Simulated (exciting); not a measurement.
Consider CsCdF3, space group Pm-3m.

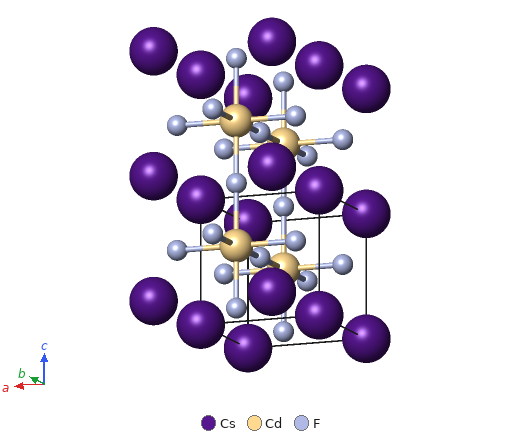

The structure (caesium purple, cadmium orange, fluorine light blue). 1×2×2 cells are drawn. Some periodic images of atoms are drawn too.

```
Cs Cd F
1.0
     4.48681    0.00000    0.00000
     0.00000    4.48681    0.00000
     0.00000    0.00000    4.48681
Cs Cd F
1 1 3
Cartesian
  0.0000 0.0000 0.0000
  2.2434 2.2434 2.2434
  2.2434 2.2434 0.0000
  2.2434 0.0000 2.2434
  0.0000 2.2434 2.2434
```

Absorber: atom 2, with 6 F at 2.24 Å (octahedral, site symmetry m-3m). Method: exciting, all-electron LAPW+lo, LDA, exchange and screened direct term (singlet BSE), 3×3×3 shifted k points, 44 conduction bands, |G+q| up to 3 bohr⁻¹ (2 in the exchange term), full RPA screening with nempty = 72, Lorentzian half width 1.25 eV.

Q: What does the Cd L₃ spectrum look like, and is there a bound core exciton?

Bound core exciton? Yes on this mesh: the first bright state (over 5 % of the brightest) lies at -1.68 eV from the Kohn–Sham onset and at -2.30 eV from the lowest bare transition of its own mesh. Maxima (height): -1.6 eV (0.18), 5.9 eV (0.50), 10.6 eV (0.73), 16.2 eV (0.96) and 23.8 eV (1.00).

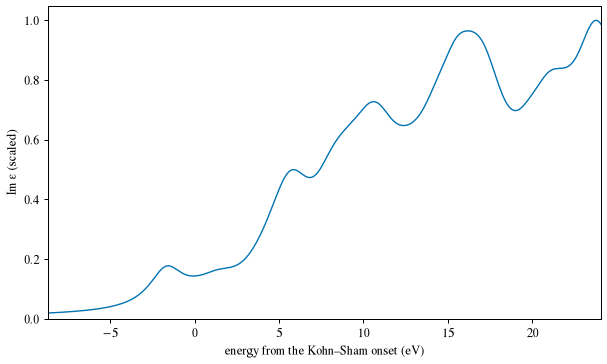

Energy from the Kohn–Sham onset, core level to the lowest empty state found on the meshes used; Im ε in relative units.

Binding energies aren't converged on 27 k points, and fine structure above the first lines is partly noise of the mesh. Exchange and the short-range direct term aren't converged in the kernel cutoff. The zero comes from the unshifted 3×3×3 ground-state mesh; it is exact only where the band minimum lies on that mesh. The conduction states carry no spin here, so the exchange coupling to the spinor core hole is only partly held. This core level is treated alone, with no coupling to its spin–orbit partner. The Kohn–Sham onset, 3465 eV, is no photon energy (tabulated edge of the element: 3538 eV): the scale needs a rigid shift. Bands and screening come from semilocal DFT, whose small gap overscreens. Vibrations and energy-dependent lifetimes are left out. The structure is a Materials Project entry, computed there, and may be a hypothetical form.

Measured cost of this study's runs, whether or not they are used above (exciting, LDA, LAPW, CsCdF3, 5 atoms, k-mesh 3×3×3), all on 4 MPI ranks of Intel Xeon at 2.70GHz, shared host:

| run | empty bands | runs | wall time |
| --- | --- | --- | --- |
| SCF | – | 2 | 45 to 46 s each |
| core-level BSE | 44 | 1 | 20 min |

Each time is that of one step. Some steps read the files of earlier runs, which need not all be listed here.

[Banner, clock and machine lines of the logs are left out without a mark of their own.]

[Logs are printed without paths, hosts, clocks, repeated set-up lines and the standing remarks that a program may print on its own settings, such as how far it seeks lower states.]

[Hosts, paths, dates, database ids (printed as entryN), source tags and the programs' standing remarks are cut or masked in the printed files.]
